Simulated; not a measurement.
**C6H: single-point calculation**

- system: C6H (slab, 14 atoms in the cell)
- method: DFT LDA, scalar-relativistic, plane waves, PAW, no spin polarisation

The structure derives from a Materials Project entry. Figures and captions count atoms from 1; the log counts them from 0 in places.

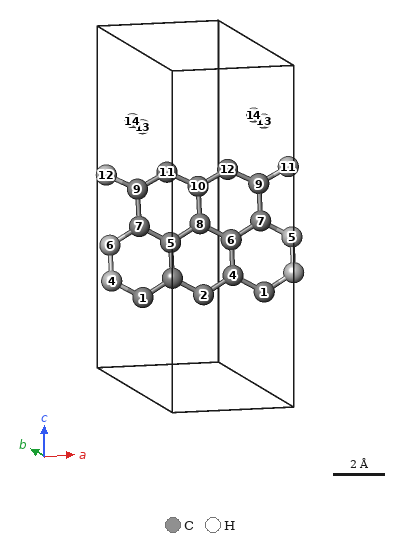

The structure as given in the input (ball-and-stick view of the cell of the calculation, with the vacuum cut short, seen slightly off an axis; neighbours outside the cell are drawn fainter; atoms are numbered from 1 in the order of the input).

## The input
```yaml
crystal:
  lattice:
    - [4.8895256614, 0.0, 0.0]
    - [-1.2223814153, 8.7849592876, 0.0]
    - [0.0, 0.0, 22.7474729025]
  atoms:
    - { symbol: C, position: [0.0193612757, 0.077445103, 0.1758437088] }
    - { symbol: C, position: [0.5193612758, 0.077445103, 0.1758437088] }
    - { symbol: C, position: [0.2742015947, 0.0968063788, 0.205954286] }
    - { symbol: C, position: [0.7742015947, 0.0968063788, 0.205954286] }
    - { symbol: C, position: [0.2838822326, 0.1355289303, 0.2661754406] }
    - { symbol: C, position: [0.7838822326, 0.1355289303, 0.2661754406] }
    - { symbol: C, position: [0.0386279421, 0.1545151615, 0.2955067254] }
    - { symbol: C, position: [0.5386279421, 0.1545151615, 0.2955067254] }
    - { symbol: C, position: [0.0488684834, 0.195480797, 0.3583587359] }
    - { symbol: C, position: [0.5488684834, 0.195480797, 0.3583587359] }
    - { symbol: C, position: [0.3031723044, 0.2126952264, 0.3845470194] }
    - { symbol: C, position: [0.8031723044, 0.2126952264, 0.3845470194] }
    - { symbol: H, position: [0.0488684834, 0.1289050446, 0.4746669201] }
    - { symbol: H, position: [0.0488684834, 0.2620565494, 0.4746669201] }
basis:
  ecutwfc: 420
kpoints:
  mp_grid: { grid: [6, 3, 1] }
hamiltonian:
  xc: lda
scf:
  occupations: { method: gaussian, width: 0.1 }
output:
  forces: true
  eigenvalues: true
  write_density: true
  write_potential: true
  elf: true
  volumetric_format: npy
efield:
  axis: 3
  dipole_correction: true
  ramp_width: 0.04
```

Launch command:
```bash
dft run input.yaml --threads 1 --pin off --max-ram 3072MiB --backend cpu --events-out ev --progress --plain --runs-dir out
```

## Log
```
Engine: dft, aarch64-unknown-linux-gnu
Pseudopotentials: kind: paw
Pseudopotential: C, paw, valence charge 4, recommended cutoff 420 eV (normal), C.paw
Pseudopotential: H, paw, valence charge 1, recommended cutoff 420 eV (normal), H.paw
Functional definition: SPW92
  exchange = slater_x
  correlation = pw_c
Crystal: 14 atoms, lattice volume = 977.101 Å³
Basis set: ecut = 420 eV, 19057 PW (Γ)
Bands: 39, of which v1, the nominal top of the filled ones, is band 25 counted from 1 (24 counted from 0)
Symmetry: 1 space group operations
Space group: P1 (ITA 1), of the structure as read, at distance tolerance 9.9e-5 Å
k-points: 10 of 18 (time reversal used)
Non-local potential: C, projectors of the file, l = 0: 2, l = 1: 2, l = 2: 1
Non-local potential: H, projectors of the file, l = 0: 2, l = 1: 1
PAW form: soft (Blöchl's): semilocal exchange-correlation on the pseudo side does not see the compensation charge
PAW frozen core: C, regenerated for the run's functional, and the local potential with it (the file was generated under x = pbe(κ = 0.804, μ = 0.2195149727645171), c = pbe(β = 0.06672455060314922))
PAW one-centre angular grid: C, 110 points (default); XC on 64 Gauss nodes
PAW one-centre angular grid: H, 110 points (default); XC on 64 Gauss nodes
Initial density: superposition of atomic densities (neutral atoms: chi_scale 0, normalization atom), corrected by the library's trained network
Initial wavefunctions: pseudopotential atomic-orbital guess
Functional: x = slater, c = lda
SCF iter   1: F=—  HF=-2931.887936 eV  |F-HF|=—  |Δ(HF+E_count)|=         —  Δρ=1.21e-2  dr2=1.80e0  ethr=1.77e-3  p=0.258 e·Å  D=4.77e-2 V/Å  ΔV_dip=-1.09 eV  dr2_dipole=1.85e-1  V_vac-E_F(+/−)=5.80/6.88 eV  ⟨swp⟩=12.1  Hψ=2545  notcnv=0  defer=42
efield: sawtooth ramp at fractional position 0.8053 (placed from the atoms, in the widest stretch of the axis that holds none; the zero of the levels goes with the place), width 0.0400; the density the first Hamiltonian is built on has a dipole p = 0.258 e·Å; the dipole correction subtracts the counter field D = 4.77e-2 V/Å, which shifts the + side's vacuum level by -1.09 eV against the − side's; the planar-averaged density in the ramp window peaks in size at 4.2e-5 e/Å³
preconditioner: auto → LDOS  [metal: Δε(μ)=0.078 eV  Ē_g=12.041 eV  σ=0.100 eV  W_gap=0.40  n_scr=86 (ndim 8)  ℏωp=8.3 eV  f_vac=0.782  D(μ)=10.93/eV (n_scr^D=44)  β→1.0]
SCF iter   2: F=—  HF=-2931.623064 eV  |F-HF|=—  |Δ(HF+E_count)|=   2.65e-1  Δρ=5.92e-3  dr2=5.60e-1  ethr=1.77e-3  p=0.281 e·Å  D=5.21e-2 V/Å  ΔV_dip=-1.18 eV  dr2_dipole=2.51e-2  V_vac-E_F(+/−)=5.47/6.66 eV  ⟨swp⟩=3.2  Hψ=780  notcnv=0  defer=77
SCF iter   3: F=—  HF=-2931.553746 eV  |F-HF|=—  |Δ(HF+E_count)|=   6.93e-2  Δρ=4.22e-3  dr2=2.31e-1  ethr=1.12e-3  p=0.297 e·Å  D=5.50e-2 V/Å  ΔV_dip=-1.25 eV  dr2_dipole=1.83e-2  V_vac-E_F(+/−)=5.25/6.50 eV  ⟨swp⟩=2.5  Hψ=536  notcnv=0  defer=77
SCF iter   4: F=—  HF=-2931.536602 eV  |F-HF|=—  |Δ(HF+E_count)|=   1.71e-2  Δρ=2.86e-3  dr2=1.44e-1  ethr=4.61e-4  p=0.310 e·Å  D=5.75e-2 V/Å  ΔV_dip=-1.31 eV  dr2_dipole=9.94e-3  V_vac-E_F(+/−)=5.11/6.42 eV  ⟨swp⟩=2.1  Hψ=583  notcnv=0  defer=77
SCF iter   5: F=—  HF=-2931.520449 eV  |F-HF|=—  |Δ(HF+E_count)|=   1.62e-2  Δρ=1.45e-3  dr2=3.41e-2  ethr=2.88e-4  p=0.317 e·Å  D=5.87e-2 V/Å  ΔV_dip=-1.34 eV  dr2_dipole=9.88e-4  V_vac-E_F(+/−)=5.01/6.35 eV  ⟨swp⟩=2.8  Hψ=513  notcnv=0  defer=74
SCF iter   6: F=—  HF=-2931.517330 eV  |F-HF|=—  |Δ(HF+E_count)|=   3.12e-3  Δρ=7.42e-4  dr2=1.21e-2  ethr=6.82e-5  p=0.314 e·Å  D=5.82e-2 V/Å  ΔV_dip=-1.32 eV  dr2_dipole=1.45e-3  V_vac-E_F(+/−)=5.03/6.35 eV  ⟨swp⟩=2.4  Hψ=502  notcnv=0  defer=74
SCF iter   7: F=—  HF=-2931.516324 eV  |F-HF|=—  |Δ(HF+E_count)|=   1.01e-3  Δρ=2.61e-4  dr2=1.46e-3  ethr=2.41e-5  p=0.316 e·Å  D=5.84e-2 V/Å  ΔV_dip=-1.33 eV  dr2_dipole=1.95e-4  V_vac-E_F(+/−)=5.04/6.37 eV  ⟨swp⟩=2.9  Hψ=508  notcnv=0  defer=74
SCF iter   8: F=—  HF=-2931.516342 eV  |F-HF|=—  |Δ(HF+E_count)|=   1.88e-5  Δρ=1.19e-4  dr2=1.87e-4  ethr=2.93e-6  p=0.317 e·Å  D=5.88e-2 V/Å  ΔV_dip=-1.34 eV  dr2_dipole=9.87e-7  V_vac-E_F(+/−)=5.05/6.39 eV  ⟨swp⟩=3.0  Hψ=646  notcnv=0  defer=74
SCF iter   9: F=—  HF=-2931.516392 eV  |F-HF|=—  |Δ(HF+E_count)|=   4.97e-5  Δρ=3.39e-5  dr2=1.84e-5  ethr=3.74e-7  p=0.319 e·Å  D=5.90e-2 V/Å  ΔV_dip=-1.34 eV  dr2_dipole=2.48e-6  V_vac-E_F(+/−)=5.06/6.40 eV  ⟨swp⟩=1.4  Hψ=483  notcnv=0  defer=74
SCF iter  10: F=—  HF=-2931.516388 eV  |F-HF|=—  |Δ(HF+E_count)|=   4.11e-6  Δρ=2.26e-5  dr2=8.48e-6  ethr=3.68e-8  p=0.320 e·Å  D=5.93e-2 V/Å  ΔV_dip=-1.35 eV  dr2_dipole=1.92e-7  V_vac-E_F(+/−)=5.05/6.40 eV  ⟨swp⟩=2.2  Hψ=509  notcnv=0  defer=74
SCF iter  11: F=—  HF=-2931.516394 eV  |F-HF|=—  |Δ(HF+E_count)|=   6.20e-6  Δρ=9.08e-6  dr2=2.01e-6  ethr=1.70e-8  p=0.321 e·Å  D=5.94e-2 V/Å  ΔV_dip=-1.35 eV  dr2_dipole=1.26e-7  V_vac-E_F(+/−)=5.05/6.41 eV  ⟨swp⟩=2.8  Hψ=490  notcnv=0  defer=74
SCF iter  12: F=—  HF=-2931.516395 eV  |F-HF|=—  |Δ(HF+E_count)|=   1.29e-6  Δρ=3.36e-6  dr2=2.49e-7  ethr=4.02e-9  p=0.321 e·Å  D=5.95e-2 V/Å  ΔV_dip=-1.35 eV  dr2_dipole=2.76e-8  V_vac-E_F(+/−)=5.05/6.41 eV  ⟨swp⟩=1.6  Hψ=370  notcnv=0  defer=74
SCF iter  13: F=-2931.516396 eV  HF=-2931.516396 eV  |F-HF|=1.25e-7  |Δ(HF+E_count)|=   4.72e-7  Δρ=1.07e-6  dr2=2.25e-8  ethr=2.00e-10  p=0.321 e·Å  D=5.95e-2 V/Å  ΔV_dip=-1.35 eV  dr2_dipole=3.17e-9  V_vac-E_F(+/−)=5.05/6.41 eV  ⟨swp⟩=29.2  Hψ=3688  notcnv=0
SCF 1 converged in 13 iterations: F = -2931.516396 eV  dr2 = 2.25e-8
  greatest PAW one-centre occupation: 0.694 electrons in one spin orbital (limit 2), on the C atom at site 10 (counted from 0), in its partial waves of l = 0
```

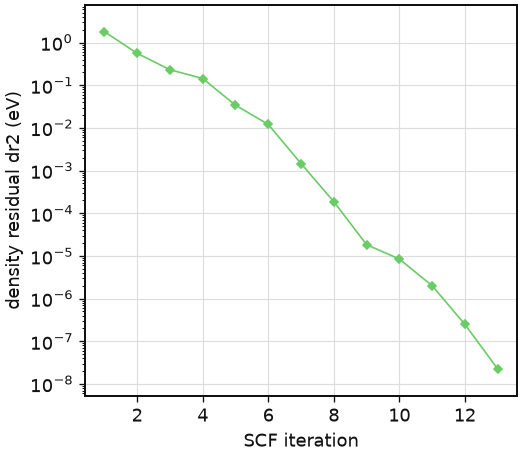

Convergence of the self-consistent field: density residual dr2 against the SCF iteration. The residual falls at every step.

```
WARN: The output density's exchange-correlation potential varies sharply where the density is thin. Do not read a vacuum level from v_tot or v_xc, or from such a field of the output density. On a cell that repeats whose density bears no net charge and no dipole along the vacuum's axis use v_es (v_loc + v_h of the components); under efield.dipole_correction with no amplitude use v_es + v_field, which holds any external_charges[].barrier, or the levels of the report's work_function block, which leave it out; under a non-zero efield.amplitude the vacuum is tilted and has no level; on a cell that repeats and bears such a dipole with no correction it is tilted too, and efield.dipole_correction with no amplitude gives each side of its ramp a level where efield: is served; in a cell that repeats whose density bears a net charge (total_charge, or a fill off its count) it is curved and has none; of a slab under crystal.periodic whose density bears no net charge use v_es, which has a level on each side, short of where the two are joined; of another it falls or rises all the way out and has none; of a slab beside external_charges read slab_vacuum_level instead, which it has where they leave it neutral. The grid or the basis barely resolves most such structure, and the values can differ between equally converged runs; as a rule a tighter scf.convergence.dr2_threshold does not remove it. Where the density itself ripples (under the LDA too) a higher basis.ecutwfc lessens it. The files hold the spikes' plane waves up to the density's cutoff. Files: v_tot_of_output_density and the like, and their columns of v_z.tsv (output.write_potential); v_xc_of_output_density and the like, and their columns of v_comp_z.tsv (output.write_potential_components). Measured: with its Gaussian average of σ = 0.25 Å subtracted twice, the exchange-correlation potential is over 0.1 eV at 900 of the grid points where the equally averaged density (valence and model cores) is under 1e-3 e/Å³, and 0.273 eV at the most among them, at an averaged density of 8.3e-6 e/Å³. The input density's (outcome.potential() and, of a run that writes arrays, v_tot and v_xc) is over 0.1 eV, so measured, at 915 points of its own thin density, 0.271 eV at the most. See output.write_potential in the manual, Limitations
SCF converged after 13 iterations
Free energy (F): -2931.516396 eV
Harris-Foulkes:  -2931.516396 eV  (|F-HF|=1.25e-7)
Internal energy: -2931.457376 eV  (E = F + TS)
E sigma→0 (E₀):  -2931.486886 eV
Entropy (-TS):   -0.059020 eV (-4.216 meV/atom)
Fermi energy:    -4.225782 eV
Dipole field:    D = 0.059455 V/Å  (p = 0.321043 e·Å, saw-weighted, corrected)
Work function:   Φ+ = 5.0543 eV   Φ− = 6.4068 eV
Levels:          The Fermi level and band energies are counted from a zero that moves with the ramp; work functions are not
--- Per-component energies (eV) ---
  E_band       = -612.831229
  E_kinetic    = 1093.768518
  E_local      = -16387.048322  (includes V_loc(G=0)·N_el)
  E_nonlocal   = 347.193802
  E_hartree    = 7568.731794
  E_xc         = -576.393710
  E_vxc        = -716.818115  (∫ρ·V_xc dr)
  E_paw        = -1101.021571  (= ΣΔE_a)
  E_vpaw       = -89.880612  (= ΣTr[D̂ρ^β])
  E_aug_tail   = -0.001582  (compensation charges beyond the density's cutoff)
  E_efield     = 0.009544  (sawtooth field / dipole correction)
  E_vefield    = 2.483704  (∫n·V_field dr)
  E_ewald      = 6122.550161
  E_core_change = 0.753990  (= ΣΔE_core)
  E_smearing   = -0.059020  (= −TS)
  E_closure    = -0.000000  (closes the sum)
  Σ components = -2931.516396   (vs F -2931.516396, Δ=0.00e0)
--- Forces (eV/Å), atoms counted from 1 ---
  atom   1  C     -0.00549146     0.39561448     1.68032009
  atom   2  C      0.00573154     0.43670985     1.60045513
  atom   3  C      0.05650564    -0.79261335    -3.08943894
  atom   4  C     -0.05698132    -0.79456821    -3.08740148
  atom   5  C      0.15089409     0.32108164     1.31642483
  atom   6  C     -0.15072524     0.32937009     1.32532862
  atom   7  C      0.00546837     0.22105617     0.34844340
  atom   8  C     -0.00328877     0.04422659     0.06825714
  atom   9  C     -0.00180173     0.08958643     0.26557051
  atom  10  C      0.00200755    -0.20612518    -0.91504960
  atom  11  C      0.38599010    -0.15080180     0.53641009
  atom  12  C     -0.36190362     0.01610106     0.62106644
  atom  13  H     -0.37902402     4.04464388    -0.21355704
  atom  14  H      0.35263231    -3.95429114    -0.45645911
  max |Σ_I F_I| component: 3.70e-4 eV/Å
--- Band table (eV; the first three rows and the last of 10) ---
  k-point 0: bands = ["-23.0425", "-21.3340", "-18.8756", "-18.8035", "-18.8021", "-17.2354", "-17.0137", "-15.1067", "-15.1001", "-14.6330", "-11.5287", "-11.5018", "-11.2553", "-10.6575", "-10.4245", "-9.5480", "-9.1981", "-8.2555", "-7.5941", "-7.4089", "-6.5467", "-6.5072", "-5.0716", "-4.4742", "-4.4153", "-4.0488", "-3.5011", "-3.3814", "-2.0730", "-1.4712", "-1.2894", "-0.3041", "-0.0306", "0.6348", "1.1707", "1.7368", "2.0339", "2.1172", "2.5927"]
  k-point 1: bands = ["-23.0425", "-21.3340", "-18.8756", "-18.8034", "-18.8021", "-17.2354", "-17.0137", "-15.1067", "-15.1001", "-14.6330", "-11.5287", "-11.5017", "-11.2554", "-10.6575", "-10.4244", "-9.5481", "-9.1982", "-8.2553", "-7.5941", "-7.4091", "-6.5467", "-6.5072", "-5.0716", "-4.4741", "-4.4152", "-4.0488", "-3.5011", "-3.3813", "-2.0734", "-1.4712", "-1.3276", "-0.2814", "0.2405", "0.8961", "1.1636", "1.4491", "1.6823", "2.0145", "2.1993"]
  k-point 2: bands = ["-22.9204", "-21.2162", "-20.0471", "-18.7675", "-18.4995", "-17.2078", "-16.2353", "-15.7403", "-14.5444", "-13.8047", "-12.2388", "-11.1058", "-10.9324", "-10.8856", "-10.6224", "-9.6829", "-9.4008", "-8.2487", "-8.0806", "-7.7106", "-7.2612", "-6.3490", "-5.0593", "-4.3761", "-4.3457", "-4.0852", "-3.5623", "-3.5110", "-1.7370", "-1.2547", "-0.3185", "-0.1548", "0.1065", "0.7833", "1.3464", "1.8886", "2.1795", "2.2521", "2.6650"]
  k-point 9: bands = ["-21.9769", "-21.9202", "-20.3002", "-20.2610", "-17.9370", "-17.8966", "-14.3247", "-14.2838", "-13.3447", "-13.3273", "-12.4960", "-12.4914", "-10.8968", "-10.8916", "-10.3512", "-10.2352", "-9.9470", "-9.8900", "-8.4370", "-8.1955", "-8.0487", "-6.1029", "-6.0623", "-4.6786", "-4.2461", "-4.1831", "-3.9825", "-1.5474", "-1.3787", "-0.7497", "1.2284", "1.3313", "1.4802", "1.7401", "1.9854", "2.2877", "2.4175", "2.7121", "2.8382"]
```

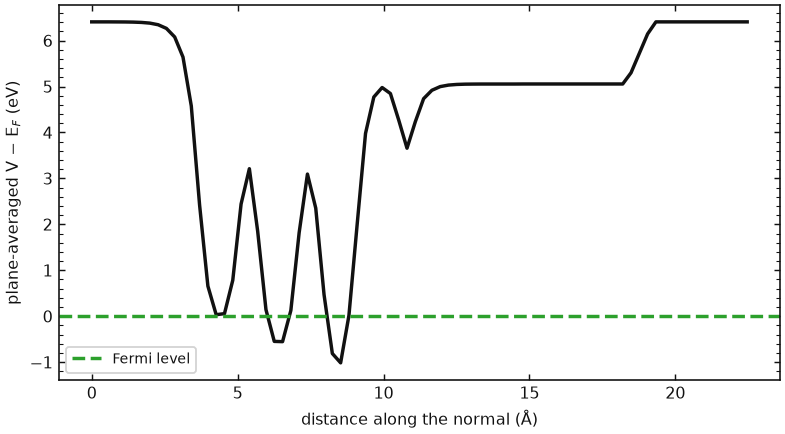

Plane average of the electrostatic potential energy of an electron across the cell, from the Fermi level. The vacuum level lies 5.05 eV above the Fermi level on the upper side and 6.41 eV on the lower.

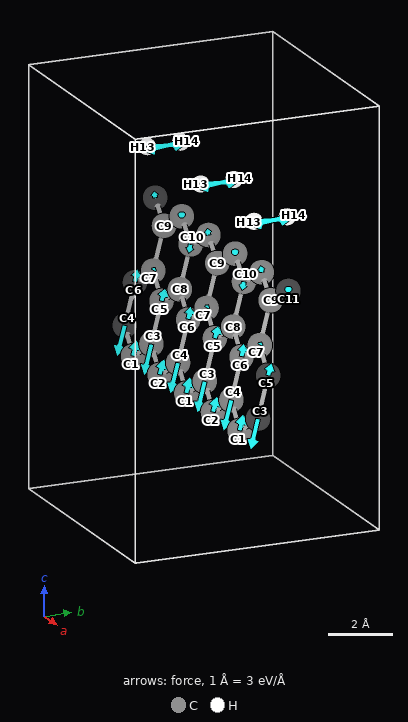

Forces on the atoms as teal arrows (ball-and-stick view of the 2 repeat of the cell, with the vacuum cut short, seen slightly off an axis; neighbours outside the cell are drawn fainter; atoms are numbered from 1 in the order of the input); the smallest are left out. The largest act on H13 (4.07 eV/Å); H14 (4.00 eV/Å); C3, C4 (3.19 eV/Å); C1 (1.73 eV/Å), among others. The geometry is not a stationary point of this energy.

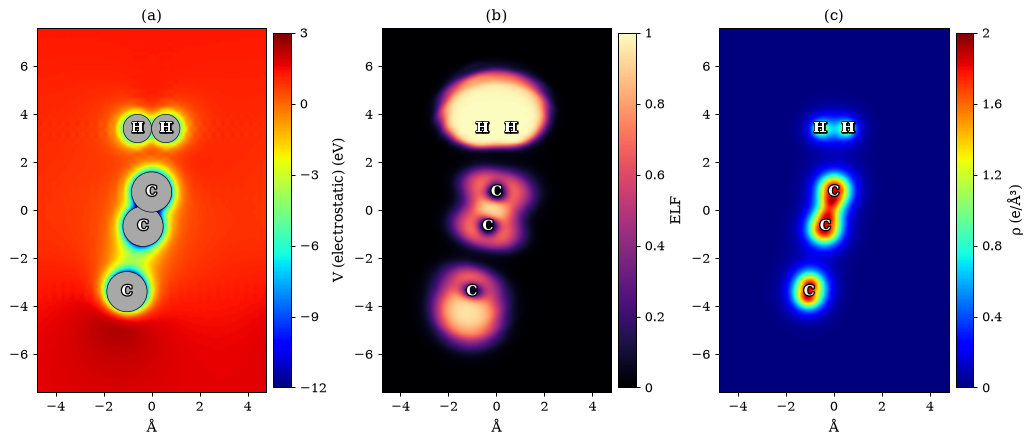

(a) electrostatic potential energy of an electron; (b) ELF; (c) valence charge density (pseudo) on the (100) plane of the calculation cell, a cut from vacuum to vacuum. Grey discs, where drawn, cover atomic cores. Atoms in the plane: C and H. C–C (1.47 Å): ρ is about 1.7 e/Å³ halfway; the ELF peaks at about 0.90 between the atoms (a covalent bond). The density dies away to nearly zero in the vacuum. The fields are those of the smooth PAW valence density.

## Key numbers

- outcome: converged
- electrons treated: 50
- free energy: −2931.5164 eV
- work function, top face: 5.05 eV
- work function, bottom face: 6.41 eV
- Fermi energy: −4.226 eV
- gap on the k-point mesh: 0.05 eV
- work function (upper face): 5.05 eV
- largest force (length of the vector): 4.068 eV/Å
- hardware: 1 thread of Arm Neoverse V2, 24 GiB of memory available, shared host
- wall time: 45 s
- peak memory: 0.77 GiB

## Remarks

Warnings of the run: the exchange-correlation potential is rough where the density is thin.
